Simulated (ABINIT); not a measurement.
MoS2 (P6_3/mmc), treated twice.

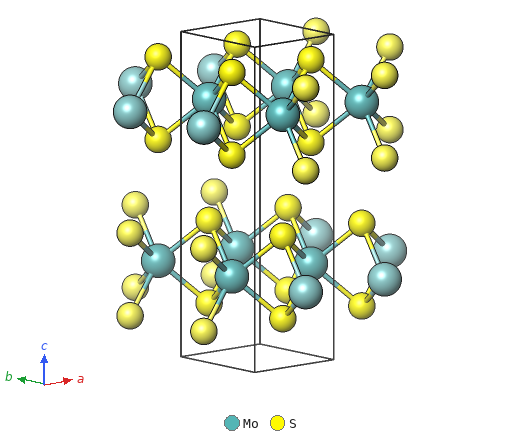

The structure (molybdenum teal, sulfur yellow). 2×2×1 cells are drawn. Some periodic images of atoms are drawn too.

The database entry behind the starting cell differs from later determinations by our own check (about 0.3 % long), so it need not match the best structure at ambient conditions.

```xyz
6
Lattice="3.1690 0.0000 0.0000 -1.5845 2.7444 0.0000 0.0000 0.0000 12.3240" Properties=species:S:1:pos:R:3 pbc="T T T"
Mo    0.0000    1.8296    3.0810
Mo    1.5845    0.9148    9.2430
S     0.0000    1.8296    7.6779
S     1.5845    0.9148    1.5159
S     0.0000    1.8296   10.8081
S     1.5845    0.9148    4.6461
```

The cell and positions come from the Crystallography Open Database and are kept as given unless a step says otherwise.

The first (ABINIT, G0W0 on PBE, norm-conserving files, 6×6×1 mesh, 254 bands, screening to 152.4 eV, Godby-Needs plasmon pole) moved the gap on the mesh from 0.89 eV to 1.21 eV.

Question: What gap does the second give (ABINIT, G0W0 on PBE, norm-conserving files, 6×6×1 mesh, 254 bands, screening to 152.4 eV, Engel-Farid plasmon pole)?

1.25 eV, that is +0.03 eV from the first. These two treatments agree here; that need not hold for other pole counts or grids.

In the G0W0 run levels were corrected at 3 k points alone, so a gap called «on the mesh» is the least over those, and an edge elsewhere would be missed.

The 6×6×1 mesh is coarse for this cell, which bears on the long-range parts of exchange and screening.

Wall times in the study that this comes from, which may hold more runs than are used here (ABINIT, PBE, MoS2, 6 atoms, k-mesh 6×6×1, cutoff 36 Ha), all on 8 MPI ranks of Arm Neoverse V2, shared host:

| run | bands | screening cutoff | frequencies | runs | wall time |
| --- | --- | --- | --- | --- | --- |
| states at fixed density | 278 | – | – | 1 | 1.8 min |
| screening | 254 | 5.6 Ha | plasmon pole | 1 | 2.1 min |
| G0W0 self-energy | 254 | 5.6 Ha | plasmon pole | 2 | 21 to 45 s each |

Each time is that of one step. Some steps read the files of earlier runs, which need not all be listed here.

[Paths, hosts, dates, memory and timing lines, banners, echoed tables and standing remarks are left out of the program output.]

[Logs are printed without paths, hosts, clocks, repeated set-up lines and the standing remarks that a program may print on its own settings, such as how far it seeks lower states.]

[Runs of the session that timed out or met a known fault of the program may be left out.]

[Hosts, paths, dates, database ids (printed as entryN), source tags and the programs' standing remarks are cut or masked in the printed files.]

[G0W0 gaps are taken among the corrected bands and points alone; a level outside them can change the order at an edge.]

[Where the unnamed code stands beside ABINIT at settings called matched, ABINIT's density can come from a denser mesh and the files from another edition; pairs whose starting gaps differed by over 0.03 eV were left out, so agreement reads better than it is.]
